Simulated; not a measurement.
# SiNH (singlet): one geometry, many settings at scale of all distances = 1.120

What do other methods and options give for SiNH (singlet) at this geometry, and how long do they take?

Computed with an electronic-structure code, Gaussian basis. Level: the settings change from run to run.

17 further runs of the same task are left out: 3 for a known fault of the program, 13 that didn't finish, 1 set aside as unsound or not needed.

## 1. The geometry

The geometry derives from a PBE0/def2-TZVP stationary point (not a proven minimum). All distances are scaled together.

3 atoms, charge 0, spin multiplicity 1.

Atoms are counted from 1 here; the program's logs count them from 0.

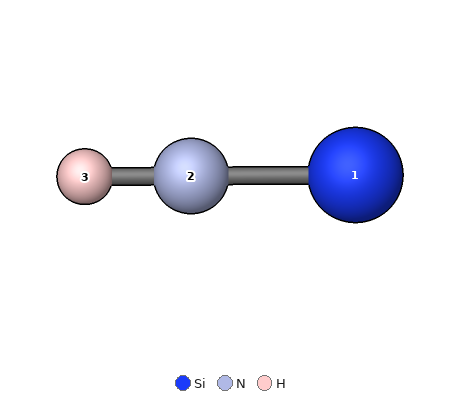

The geometry (silicon blue, nitrogen light blue, hydrogen pink); atoms are numbered from 1 in the order of the file.

## 2. CCSDT(Q) on UHF/6-31G*

in.yaml

```yaml
crystal:
  periodic: [false, false, false]
  atoms:
    - {symbol: Si, position_ang: [0.000000, 0.000000, -1.527266]}
    - {symbol: N, position_ang: [0.000000, 0.000000, 0.203848]}
    - {symbol: H, position_ang: [0.000000, 0.000000, 1.323418]}
basis:
  gaussian: {orbitals: "6-31G*", point_charges: [{charge: -0.50, position_ang: [3.542, 0.807, -0.119]}]}
magnetization: {spin_polarized: true, initial_magnetization: 0}
correlation: {method: ccsdt_q, electrons: outside_noble_gas}
scf: {lower_state_search: off}
```

Run with:

```console
$ dft run in.yaml --threads 1 --pin off --events-out ev --progress --plain --max-ram 2393MiB
```

Log:

```text
Functional definition: HF
  name "HF"
  cite "Fock, Z. Phys. 61, 126 (1930) doi:10.1007/BF01340294"
  parent pbe
  exchange = exact_x
  correlation = 0
these checks for a lower state are left out or cut short: stability, starts, cluster_reference, orbital_swaps, neighbouring_geometries, increment
588 factors; integrals over basis functions are off by at most 1.1e-7 eV
mean field evaluation 1: about -9353.0289 eV, gradient 2.8e1 eV
mean field evaluation 2: about -9353.0459 eV, gradient 2.8e1 eV
mean field evaluation 4: about -9357.0241 eV, gradient 2.3e0 eV
mean field evaluation 8: about -9357.0751 eV, gradient 1.1e-1 eV
mean field -9357.07530695 eV, -343.8661750769 hartree, gradient 1.4e-6 eV, S^2 0.000000; 0 other end points of the search recorded, 0 dependent functions left out
6 core orbitals not correlated: weight in the atoms' cores, before any rotation towards them, 1.000 or more for the frozen orbitals, at most 0.000 for the correlated occupied ones
reference -9357.07530695 eV, -343.8661750769 hartree; 5, 5 occupied and 25, 25 virtual orbitals, 588 factors
second order -7.42521170 eV of doubles, -0.00000000 eV of singles
cycle   1  -7.00667578 eV  change    4.2e-1 eV  update   1.8e-1
cycle   2  -7.59907131 eV  change   -5.9e-1 eV  update   1.5e-1
cycle   3  -7.98649589 eV  change   -3.9e-1 eV  update   4.4e-2
cycle   4  -8.05862395 eV  change   -7.2e-2 eV  update   1.8e-2
cycle   5  -8.04737254 eV  change    1.1e-2 eV  update   7.9e-3
cycle   6  -8.05036275 eV  change   -3.0e-3 eV  update   2.7e-3
cycle   7  -8.05343694 eV  change   -3.1e-3 eV  update   1.1e-3
cycle   8  -8.05362795 eV  change   -1.9e-4 eV  update   4.9e-4
cycle   9  -8.05303735 eV  change    5.9e-4 eV  update   2.3e-4
cycle  10  -8.05314838 eV  change   -1.1e-4 eV  update   7.0e-5
cycle  11  -8.05322187 eV  change   -7.3e-5 eV  update   3.4e-5
cycle  12  -8.05321826 eV  change    3.6e-6 eV  update   1.7e-5
cycle  13  -8.05322343 eV  change   -5.2e-6 eV  update   8.0e-6
cycle  14  -8.05322001 eV  change    3.4e-6 eV  update   4.6e-6
cycle  15  -8.05321538 eV  change    4.6e-6 eV  update   2.3e-6
cycle  16  -8.05321479 eV  change    5.8e-7 eV  update   1.3e-6
cycle  17  -8.05321547 eV  change   -6.8e-7 eV  update   4.1e-7
perturbative correction -0.06474436 eV, -0.0023793113 hartree
Total energy: -9365.19326678 eV, -344.1645045981 hartree
Checks for a lower state left out: stability, starts, cluster_reference, orbital_swaps, neighbouring_geometries, increment
```

Wall time 24 s (1 thread of Intel Xeon at 2.50GHz, shared host).

From the report: ⟨S²⟩ of the determinant 0.000 (pure singlet: 0.00); correlation -8.1180 eV; T1 0.036; largest double amplitude 0.14.

## 3. CCSDT(Q)/6-31G

in.yaml

```yaml
crystal:
  periodic: [false, false, false]
  atoms:
    - {symbol: Si, position_ang: [0.000000, 0.000000, -1.527266]}
    - {symbol: N, position_ang: [0.000000, 0.000000, 0.203848]}
    - {symbol: H, position_ang: [0.000000, 0.000000, 1.323418]}
basis:
  gaussian: {orbitals: 6-31G}
magnetization: {spin_polarized: true, initial_magnetization: 0}
hamiltonian: {xc: {name: PBE}}
correlation: {method: ccsdt_q, electrons: valence}
scf: {lower_state_search: off}
output: {forces: true}
```

Same command.

Log:

```text
Functional definition: PBE
  name "PBE"
  cite "Perdew, Burke & Ernzerhof, Phys. Rev. Lett. 77, 3865 (1996) doi:10.1103/PhysRevLett.77.3865"
  parent pbe
  parameter kappa = 0.804
  parameter beta = 0.06672455060314922
  exchange = pbe_x(kappa = kappa, mu = beta*pi^2/3)
  correlation = pbe_c(beta = beta)
these checks for a lower state are left out or cut short: starts, cluster_reference, orbital_swaps, neighbouring_geometries, increment
506 factors; integrals over basis functions are off by at most 4.1e-8 eV
mean field evaluation 1: about -9361.9574 eV, gradient 5.2e1 eV
mean field evaluation 2: about -9361.9539 eV, gradient 5.2e1 eV
mean field evaluation 4: about -9367.3725 eV, gradient 3.4e1 eV
mean field evaluation 8: about -9375.4249 eV, gradient 2.3e0 eV
mean field evaluation 16: about -9375.4507 eV, gradient 3.4e-5 eV
mean field -9375.45074839 eV, -344.5414600947 hartree, gradient 1.9e-6 eV, S^2 0.000000; 0 other end points of the search recorded, 0 dependent functions left out
6 core orbitals not correlated: weight in the atoms' cores, before any rotation towards them, 1.000 or more for the frozen orbitals, at most 0.000 for the correlated occupied ones
reference -9355.66784463 eV, -343.8144517906 hartree; 5, 5 occupied and 13, 13 virtual orbitals, 506 factors
second order -6.21588281 eV of doubles, -0.38079599 eV of singles
cycle   1  -5.03579595 eV  change     1.5e0 eV  update   2.3e-1
cycle   2  -5.85427551 eV  change   -8.2e-1 eV  update   2.0e-1
cycle   3  -6.08788530 eV  change   -2.3e-1 eV  update   3.0e-2
cycle   4  -6.18242258 eV  change   -9.5e-2 eV  update   1.6e-2
cycle   5  -6.18550794 eV  change   -3.1e-3 eV  update   6.6e-3
cycle   6  -6.18166645 eV  change    3.8e-3 eV  update   2.6e-3
cycle   7  -6.18227708 eV  change   -6.1e-4 eV  update   9.8e-4
cycle   8  -6.18302498 eV  change   -7.5e-4 eV  update   3.9e-4
cycle   9  -6.18269555 eV  change    3.3e-4 eV  update   1.6e-4
cycle  10  -6.18260225 eV  change    9.3e-5 eV  update   4.5e-5
cycle  11  -6.18261897 eV  change   -1.7e-5 eV  update   2.0e-5
cycle  12  -6.18263125 eV  change   -1.2e-5 eV  update   8.4e-6
cycle  13  -6.18262194 eV  change    9.3e-6 eV  update   2.9e-6
cycle  14  -6.18262537 eV  change   -3.4e-6 eV  update   1.4e-6
cycle  15  -6.18262496 eV  change    4.0e-7 eV  update   5.8e-7
cycle  16  -6.18262375 eV  change    1.2e-6 eV  update   2.7e-7
cycle  17  -6.18262346 eV  change    2.9e-7 eV  update   7.8e-8
perturbative correction -0.05815939 eV, -0.0021373181 hartree
the calculation of the forces begins
Total energy: -9361.90862747 eV, -344.0437963301 hartree
Atom 0 at     0.000000     0.000000    -1.527266 Å, force    -0.000000    -0.000000     3.223982 eV/Å
Atom 1 at     0.000000     0.000000     0.203848 Å, force    -0.000000     0.000000     0.163571 eV/Å
Atom 2 at     0.000000     0.000000     1.323418 Å, force    -0.000000    -0.000000    -3.387553 eV/Å
Dipole moment:     0.000000     0.000000     0.086149 e Å
Checks for a lower state left out: starts, cluster_reference, orbital_swaps, neighbouring_geometries, increment
```

Run time: 44 s. Hardware: 1 thread of Intel Xeon at 2.50GHz, shared host.

From the report: ⟨S²⟩ of the determinant 0.000 (pure singlet: 0.00); correlation -6.2408 eV; T1 0.013; largest double amplitude 0.14. The orbitals are Kohn-Sham ones, so correlation energy and T1 don't compare with those on Hartree-Fock orbitals.

## 4. MP2 on UHF/def2-mTZVP

in.yaml

```yaml
crystal:
  periodic: [false, false, false]
  atoms:
    - {symbol: Si, position_ang: [0.000000, 0.000000, -1.527266]}
    - {symbol: N, position_ang: [0.000000, 0.000000, 0.203848]}
    - {symbol: H, position_ang: [0.000000, 0.000000, 1.323418]}
basis:
  gaussian: {orbitals: def2-mTZVP}
magnetization: {spin_polarized: true, initial_magnetization: 0}
correlation: {method: mp2, electrons: valence}
```

The command is unchanged.

Log:

```text
Functional definition: HF
  name "HF"
  cite "Fock, Z. Phys. 61, 126 (1930) doi:10.1007/BF01340294"
  parent pbe
  exchange = exact_x
  correlation = 0
371 factors; integrals over basis functions are off by at most 1.4e-3 eV
mean field evaluation 1: about -9353.3506 eV, gradient 3.1e1 eV
mean field evaluation 2: about -9353.3509 eV, gradient 3.1e1 eV
mean field evaluation 4: about -9358.1545 eV, gradient 2.7e0 eV
mean field evaluation 8: about -9358.2183 eV, gradient 2.9e-4 eV
mean field evaluation 16: about -9358.3835 eV, gradient 8.0e-2 eV
mean field evaluation 32: about -9357.8000 eV, gradient 5.0e0 eV
mean field evaluation 64: about -9358.2165 eV, gradient 3.2e-1 eV
mean field evaluation 96: about -9352.6664 eV, gradient 1.6e0 eV
mean field evaluation 128: about -9358.3873 eV, gradient 5.5e-2 eV
mean field evaluation 160: about -9358.2183 eV, gradient 5.7e-5 eV
mean field -9358.38781700 eV, -343.9144089316 hartree, gradient 2.9e-6 eV, S^2 0.582988; 14 other end points of the search recorded, 0 dependent functions left out
6 core orbitals not correlated: weight in the atoms' cores, before any rotation towards them, 1.000 or more for the frozen orbitals, at most 0.000 for the correlated occupied ones
reference -9358.38781700 eV, -343.9144089316 hartree; 5, 5 occupied and 33, 33 virtual orbitals, 371 factors
second order -6.46467899 eV of doubles, -0.00000000 eV of singles
Total energy: -9364.85249598 eV, -344.1519815024 hartree
```

Wall time 10 s (1 thread of Intel Xeon at 2.50GHz, shared host).

From the report: ⟨S²⟩ of the determinant 0.583 (pure singlet: 0.00). The determinant is far from a pure spin state, so its energy mixes those of several spin states (harmless only where they are near-degenerate, as at dissociation).

## 5. MRCISD+Q(relaxed)(2,4)/STO-3G

in.yaml

```yaml
crystal:
  periodic: [false, false, false]
  atoms:
    - {symbol: Si, position_ang: [0.000000, 0.000000, -1.527266]}
    - {symbol: N, position_ang: [0.000000, 0.000000, 0.203848]}
    - {symbol: H, position_ang: [0.000000, 0.000000, 1.323418]}
basis:
  gaussian: {orbitals: STO-3G}
correlation: {method: fic_mrcisd_q_relaxed, electrons: outside_noble_gas, active_space: {window: {electrons: 2, orbitals: 4}}}
scf: {lower_state_search: off}
```

Same command.

Log:

```text
Functional definition: HF
  name "HF"
  cite "Fock, Z. Phys. 61, 126 (1930) doi:10.1007/BF01340294"
  parent pbe
  exchange = exact_x
  correlation = 0
these checks for a lower state are left out or cut short: stability, starts, cluster_reference, orbital_swaps, neighbouring_geometries, increment
169 factors; integrals over basis functions are off by at most 2.4e-5 eV
mean field evaluation 1: about -9241.1462 eV, gradient 3.5e1 eV
mean field evaluation 2: about -9241.1687 eV, gradient 3.5e1 eV
mean field evaluation 4: about -9246.0203 eV, gradient 2.7e0 eV
mean field evaluation 8: about -9246.0424 eV, gradient 1.9e-4 eV
mean field -9246.04235432 eV, -339.7857893287 hartree, gradient 7.7e-7 eV, S^2 0.000000; 0 other end points of the search recorded, 0 dependent functions left out
reference -9246.04235432 eV, -339.7857893287 hartree; 11, 11 occupied and 4, 4 virtual orbitals, 169 factors
state -9247.54906258 eV, -339.8411598361 hartree
contracted CI cycle   1: correlation 0.00000000 eV, 0.0000000000 hartree, residual 1.03e1 eV
contracted CI cycle   2: correlation -2.34867712 eV, -0.0863122920 hartree, residual 3.61e0 eV
contracted CI cycle   3: correlation -2.82575419 eV, -0.1038445511 hartree, residual 2.03e0 eV
contracted CI cycle   4: correlation -3.00352351 eV, -0.1103774530 hartree, residual 1.25e0 eV
contracted CI cycle   5: correlation -3.06069624 eV, -0.1124785124 hartree, residual 5.19e-1 eV
contracted CI cycle   6: correlation -3.06919370 eV, -0.1127907880 hartree, residual 1.79e-1 eV
contracted CI cycle   7: correlation -3.07007466 eV, -0.1128231628 hartree, residual 6.83e-2 eV
contracted CI cycle   8: correlation -3.07020803 eV, -0.1128280641 hartree, residual 2.08e-2 eV
contracted CI cycle   9: correlation -3.07021880 eV, -0.1128284597 hartree, residual 7.21e-3 eV
contracted CI cycle  10: correlation -3.07022005 eV, -0.1128285058 hartree, residual 3.40e-3 eV
contracted CI cycle  11: correlation -3.07022035 eV, -0.1128285170 hartree, residual 1.32e-3 eV
contracted CI cycle  12: correlation -3.07022040 eV, -0.1128285186 hartree, residual 4.44e-4 eV
state -9247.54906258 eV, -339.8411598361 hartree; corrected -9251.15321507 eV, -339.9736099969 hartree
Total energy: -9251.15321507 eV, -339.9736099969 hartree
Checks for a lower state left out: stability, starts, cluster_reference, orbital_swaps, neighbouring_geometries, increment
```

Run time: 2.4 s. Hardware: 1 thread of Intel Xeon at 2.50GHz, shared host.

From the report: 6 determinants; active occupations 1.76, 0.24, 0.00, 0.00.

## 6. BCCD(T) on RHF/cc-pVTZ

in.yaml

```yaml
crystal:
  periodic: [false, false, false]
  atoms:
    - {symbol: Si, position_ang: [0.000000, 0.000000, -1.527266]}
    - {symbol: N, position_ang: [0.000000, 0.000000, 0.203848]}
    - {symbol: H, position_ang: [0.000000, 0.000000, 1.323418]}
basis:
  gaussian: {orbitals: cc-pVTZ, point_charges: [{charge: -1.00, position_ang: [3.185, 0.940, -0.557]}]}
magnetization: {spin_polarized: false}
correlation: {method: bccd_t, electrons: valence}
accuracy: high
output: {forces: true}
```

The command is unchanged.

Log:

```text
Functional definition: HF
  name "HF"
  cite "Fock, Z. Phys. 61, 126 (1930) doi:10.1007/BF01340294"
  parent pbe
  exchange = exact_x
  correlation = 0
1124 factors; integrals over basis functions are off by at most 3.8e-9 eV
mean field evaluation 1: about -9354.0230 eV, gradient 4.3e1 eV
mean field evaluation 2: about -9354.0288 eV, gradient 4.3e1 eV
mean field evaluation 4: about -9358.5770 eV, gradient 3.8e0 eV
mean field evaluation 8: about -9358.6456 eV, gradient 3.5e-3 eV
mean field evaluation 16: about -9358.5703 eV, gradient 3.8e0 eV
mean field -9358.64563854 eV, -343.9238836985 hartree, gradient 3.2e-8 eV, S^2 0.000000; 0 other end points of the search recorded, 0 dependent functions left out; unrestricted orbitals would lower it
6 core orbitals not correlated: weight in the atoms' cores, before any rotation towards them, 1.000 or more for the frozen orbitals, at most 0.000 for the correlated occupied ones
reference -9358.64563854 eV, -343.9238836985 hartree; 5, 5 occupied and 67, 67 virtual orbitals, 1124 factors
second order -9.01612314 eV of doubles, -0.00000000 eV of singles
cycle   1  -8.45832331 eV  change    5.6e-1 eV  update   1.5e-1
cycle   2  -8.86912648 eV  change   -4.1e-1 eV  update   9.2e-2
cycle   3  -9.03004425 eV  change   -1.6e-1 eV  update   3.7e-2
cycle   4  -9.04287577 eV  change   -1.3e-2 eV  update   1.6e-2
cycle   5  -9.03472349 eV  change    8.2e-3 eV  update   4.6e-3
cycle   6  -9.03738155 eV  change   -2.7e-3 eV  update   2.2e-3
cycle   7  -9.03661630 eV  change    7.7e-4 eV  update   7.7e-4
cycle   8  -9.03579548 eV  change    8.2e-4 eV  update   3.9e-4
cycle   9  -9.03576918 eV  change    2.6e-5 eV  update   2.1e-4
cycle  10  -9.03573021 eV  change    3.9e-5 eV  update   9.2e-5
cycle  11  -9.03574325 eV  change   -1.3e-5 eV  update   3.8e-5
cycle  12  -9.03580336 eV  change   -6.0e-5 eV  update   1.2e-5
cycle  13  -9.03579822 eV  change    5.1e-6 eV  update   4.2e-6
cycle  14  -9.03580839 eV  change   -1.0e-5 eV  update   2.1e-6
cycle  15  -9.03581061 eV  change   -2.2e-6 eV  update   5.8e-7
cycle  16  -9.03580973 eV  change    8.8e-7 eV  update   2.4e-7
cycle  17  -9.03580997 eV  change   -2.4e-7 eV  update   1.3e-7
cycle  18  -9.03580997 eV  change   5.4e-11 eV  update   6.6e-8
cycle  19  -9.03581002 eV  change   -5.6e-8 eV  update   2.2e-7
cycle  20  -9.03580985 eV  change    1.8e-7 eV  update   7.8e-8
cycle  21  -9.03580983 eV  change    1.6e-8 eV  update   3.2e-8
cycle  22  -9.03580981 eV  change    1.6e-8 eV  update   9.7e-9
cycle  23  -9.03580981 eV  change    6.8e-9 eV  update   3.8e-9
cycle  24  -9.03580981 eV  change   -2.1e-9 eV  update   1.7e-9
cycle  25  -9.03580981 eV  change    1.1e-9 eV  update  8.3e-10
perturbative correction -0.67473710 eV, -0.0247961309 hartree
the calculation of the forces begins
Total energy: -9368.35618544 eV, -344.2807397152 hartree
Atom 0 at     0.000000     0.000000    -1.527266 Å, force     0.553749     0.163430     5.757122 eV/Å
Atom 1 at     0.000000     0.000000     0.203848 Å, force    -0.661346    -0.195185    -1.699629 eV/Å
Atom 2 at     0.000000     0.000000     1.323418 Å, force     0.236409     0.069772    -3.870391 eV/Å
Dipole moment:     0.301779     0.089065    -0.021951 e Å
```

It took 45 s on 1 thread of Intel Xeon at 2.50GHz, shared host; peak memory 0.57 GiB.

From the report: correlation -9.7105 eV; largest double amplitude 0.10.

## 7. All runs side by side

Where basis and cores are those of an earlier FCI/6-31G run (-9361.9842 eV), and the state is the same kind, the miss against it is given.

```csv
level,correlated,functions,energy (eV),from FCI (meV),time
CCSDT(Q) on UHF/6-31G* (beside a point charge),outside noble gas,36,-9365.1933,,24 s
CCSDT(Q)/6-31G (on PBE orbitals),valence,24,-9361.9086,75.5,44 s
MP2 on UHF/def2-mTZVP,valence,44,-9364.8525,,10 s
"MRCISD+Q(relaxed)(2,4)/STO-3G",outside noble gas,15,-9251.1532,,2.4 s
BCCD(T) on RHF/cc-pVTZ (beside a point charge),valence,78,-9368.3562,,45 s
```

## 8. Summary of results

| quantity | value |
| --- | --- |
| runs | 5 |
| quickest | MRCISD+Q(relaxed)(2,4)/STO-3G, 2.4 s |
| slowest | BCCD(T) on RHF/cc-pVTZ (beside a point charge), 45 s |

What this shows: Total energies in different bases, with other cores or another treatment of relativity can't be set against each other. BCCD(T) on RHF/cc-pVTZ (beside a point charge) took 19 times as long as MRCISD+Q(relaxed)(2,4)/STO-3G; the jobs differ in more than the method. Cores frozen from Kohn-Sham orbitals shift the total energy.
